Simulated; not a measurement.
# Charge states of Mg_i in MgH₂

A Mg interstitial, placed in a void with 5 neighbours (Mg_i) in MgH₂ (P4₂/mnm), in a supercell of 72 atoms. The energies are r²SCAN results of an electronic-structure code, at geometries from PBEsol. Formation energies are given with chemical potentials of the pure elements. For Mg this is the Mg-rich limit, where the defect costs the least; under H-rich conditions every energy is 0.79 eV higher. The solid line is the lowest formation energy, dotted lines continue each charge state, and the slope is the charge.

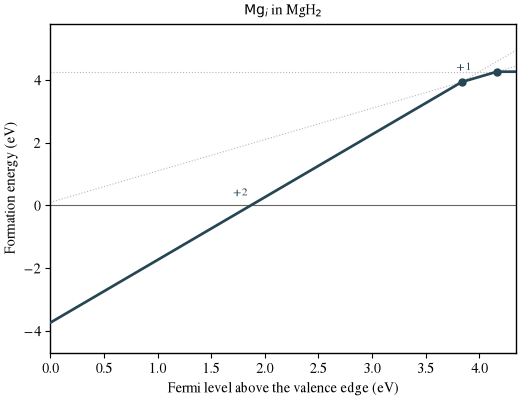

As the Fermi level rises through the gap, the lowest state goes +2 → +1 → 0. The transition levels are ε(+2/+1) = 3.84 eV and ε(+1/0) = 4.17 eV above the valence edge. ε(+1/0) lies so close to a band edge that a cell of 72 atoms can't tell it from a shallow level. The formation energy is negative below about 1.9 eV; the crystal would take up the defect until the Fermi level leaves that range.

| charge state | formation energy at the valence edge (eV) | at the conduction edge (eV) |
| --- | --- | --- |
| +2 | −3.74 | 4.94 |
| +1 | 0.10 | 4.44 |
| 0 | 4.26 | 4.26 |

Charge states from +2 to −1 were run. In charge state −1 carriers would sit in a band of the host, so it is left out. Only this site was run; in some charge states another one may be lower. Charged states carry corrections for the periodic images and the potential's zero, of up to 1.32 eV. The gap is 4.34 eV in r²SCAN, as a rule still less than the measured one.

Values given without a source come from calculations.

Wall times in the study that this comes from, which may hold more runs than are used here, all on 4 threads of Arm Neoverse V1, shared host:

| run | level | formula | atoms | charge | k-mesh | cutoff | wall time |
| --- | --- | --- | --- | --- | --- | --- | --- |
| SCF | r2SCAN, spin-polarised | Mg25H48 | 73 | -1 | 1×1×1 | 500 eV | 51 s |
| SCF | r2SCAN | Mg25H48 | 73 | 0 | 1×1×1 | 500 eV | 16 s |
| SCF | r2SCAN, spin-polarised | Mg25H48 | 73 | +1 | 1×1×1 | 500 eV | 49 s |
| SCF | r2SCAN | Mg25H48 | 73 | +2 | 1×1×1 | 500 eV | 15 s |
| SCF | r2SCAN, spin-polarised | Mg25H48 | 73 | 0 | 1×1×1 | 500 eV | 53 s |
| SCF and bands | r2SCAN | MgH2 | 6 | 0 | 2×2×3 | 500 eV | 9.2 s |
| place-levels (post-processing) | r2SCAN | Mg25H48 | 73 | 0 | – | – | 0.29 s |

Each time is that of one step. Some steps read the files of earlier runs, which need not all be listed here.
